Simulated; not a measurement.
**CN (doublet): trial inputs and their diagnosis at distance N1–C2 = 1.160 Å**

4 inputs are run for CN (doublet) as typed; the log has to tell whether the result can be used and what must change.

Program: an electronic-structure code, Gaussian basis. Level of theory: the settings change from run to run. These are calculated values, not measurements.

27 further runs of the same task are left out: 7 for a known fault of the program, 17 that didn't finish, 3 set aside as unsound or not needed.

## (1) What is computed

The geometry derives from a PBE0/def2-TZVP stationary point (not a proven minimum). One bond is set to the value named and the two fragments are kept rigid.

2 atoms, charge 0, spin multiplicity 2.

Atoms are counted from 1 here; the program's logs count them from 0.

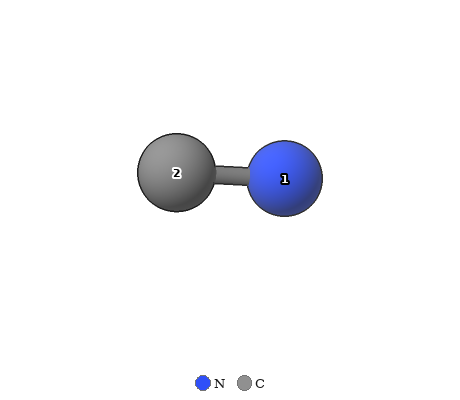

The structure; nitrogen blue, carbon grey; atoms are numbered from 1 in the order of the file.

Geometry (Å):

```xyz
2
charge 0, multiplicity 2
N     0.0000    0.0000    0.0000
C     0.0000    0.0000    1.1601
```

## (2) Try 1

Input file in.yaml:

```yaml
crystal:
  periodic: [false, false, false]
  atoms:
    - {symbol: N, position_ang: [0.000000, 0.000000, 0.000000]}
    - {symbol: C, position_ang: [0.000000, 0.000000, 1.160084]}
basis:
  gaussian: {orbitals: "6-31G*"}
magnetization: {spin_polarized: false, initial_magnetization: 1}
correlation: {method: sc_nevpt2, electrons: outside_noble_gas}
```

Started as:

```
dft run in.yaml --threads 1 --pin off --events-out ev --progress --plain --max-ram 2393MiB
```

Standard output:

```text
Error: this correlation method needs an active space: name one as the reference
```

Wall time 0.03 s (1 thread of Arm Neoverse V1, shared host).

**Diagnosis.** The run was refused. This method needs an active space and has none. Cure: add an active_space block.

## (3) Try 2

Input file in.yaml:

```yaml
crystal:
  periodic: [false, false, false]
  atoms:
    - {symbol: N, position_ang: [0.000000, 0.000000, 0.000000]}
    - {symbol: C, position_ang: [0.000000, 0.000000, 1.160084]}
basis:
  gaussian: {orbitals: cc-pVDZ, point_charges: [{charge: 0.50, position_ang: [2.560, -0.953, -0.340]}]}
magnetization: {spin_polarized: false, initial_magnetization: 1}
correlation: {method: sc_nevpt2, electrons: all}
```

Launched as before.

Standard output:

```text
Error: this correlation method needs an active space: name one as the reference
```

It took 0.03 s on 1 thread of Arm Neoverse V1, shared host.

**Diagnosis.** The run was refused. This method needs an active space and has none. To mend it, add an active_space block.

## (4) Try 3

Input file in.yaml:

```yaml
crystal:
  periodic: [false, false, false]
  atoms:
    - {symbol: N, position_ang: [0.000000, 0.000000, 0.000000]}
    - {symbol: C, position_ang: [0.000000, 0.000000, 1.160084]}
basis:
  gaussian: {orbitals: "6-31G*"}
magnetization: {spin_polarized: false, initial_magnetization: 1}
correlation: {method: fic_mrcisd_q, electrons: outside_noble_gas, active_space: {window: {electrons: 4, orbitals: 3}}}
```

Same command.

Standard output:

```text
Functional definition: HF
  name "HF"
  cite "Fock, Z. Phys. 61, 126 (1930) doi:10.1007/BF01340294"
  parent pbe
  exchange = exact_x
  correlation = 0
283 factors; integrals over basis functions are off by at most 6.1e-4 eV
mean field evaluation 1: about -2506.9479 eV, gradient 2.1e1 eV
mean field evaluation 2: about -2506.9504 eV, gradient 2.1e1 eV
mean field evaluation 4: about -2508.1521 eV, gradient 3.8e0 eV
mean field evaluation 8: about -2508.5372 eV, gradient 1.4e0 eV
mean field evaluation 16: about -2508.5858 eV, gradient 1.9e-6 eV
mean field evaluation 32: about -2508.4617 eV, gradient 3.8e0 eV
mean field -2508.58583883 eV, -92.1888291964 hartree, gradient 1.9e-6 eV, S^2 0.750000; 6 other end points of the search recorded, 0 dependent functions left out
reference -2508.58583883 eV, -92.1888291964 hartree; 7, 6 occupied and 23, 24 virtual orbitals, 283 factors
Error: 4 electrons in 3 orbitals form no window around the highest filled level of the reference
```

It took 0.21 s on 1 thread of Arm Neoverse V1, shared host.

What is wrong: The run stopped with an error. The active window can't be built from these electrons and orbitals. To mend it, choose counts that fit the spin, the electrons and the basis.

## (5) Try 4

Input file in.yaml:

```yaml
crystal:
  periodic: [false, false, false]
  atoms:
    - {symbol: N, position_ang: [0.000000, 0.000000, 0.000000]}
    - {symbol: C, position_ang: [0.000000, 0.000000, 1.160084]}
basis:
  gaussian: {orbitals: 6-31G}
magnetization: {spin_polarized: false, initial_magnetization: 1}
correlation: {active_space: {ras: {orbitals: [4, 1, 11], electrons: 10, max_holes: 2, max_particles: 2}, fixed_orbitals: true}}
```

Same command.

Standard output:

```text
Functional definition: HF
  name "HF"
  cite "Fock, Z. Phys. 61, 126 (1930) doi:10.1007/BF01340294"
  parent pbe
  exchange = exact_x
  correlation = 0
259 factors; integrals over basis functions are off by at most 1.9e-4 eV
mean field evaluation 1: about -2505.5085 eV, gradient 2.2e1 eV
mean field evaluation 2: about -2505.5182 eV, gradient 2.2e1 eV
mean field evaluation 4: about -2506.8261 eV, gradient 3.7e0 eV
mean field evaluation 8: about -2506.9048 eV, gradient 2.7e0 eV
mean field evaluation 16: about -2507.2732 eV, gradient 4.5e-5 eV
mean field evaluation 32: about -2507.2552 eV, gradient 1.2e0 eV
a density is far from that of the atoms, so the factors are made again for it
278 factors; integrals over basis functions are off by at most 4.6e-5 eV
mean field evaluation 64: about -2506.1146 eV, gradient 1.0e1 eV
mean field -2507.27347741 eV, -92.1406008037 hartree, gradient 2.7e-6 eV, S^2 0.750000; 7 other end points of the search recorded, 0 dependent functions left out
reference -2507.27347741 eV, -92.1406008037 hartree; 7, 6 occupied and 11, 12 virtual orbitals, 278 factors
Error: 10 electrons in 16 orbitals form no window around the highest filled level of the reference
```

Run time: 0.21 s. Hardware: 1 thread of Arm Neoverse V1, shared host.

What is wrong: The run stopped with an error. The electron count of the restricted space is wrong. Cure: count the correlated electrons again.

## (6) Summary

| try | level | ended | cause | time |
| --- | --- | --- | --- | --- |
| 1 | 'sc_nevpt2'/6-31G* | refused | this method needs an active space and has none | 0.03 s |
| 2 | 'sc_nevpt2'/cc-pVDZ | refused | this method needs an active space and has none | 0.03 s |
| 3 | MRCISD+Q(4,3)/6-31G* | stopped by an error | the active window can't be built from these electrons and orbitals | 0.21 s |
| 4 | CISD/6-31G | stopped by an error | the electron count of the restricted space is wrong | 0.21 s |

2 refused, 2 stopped by an error.
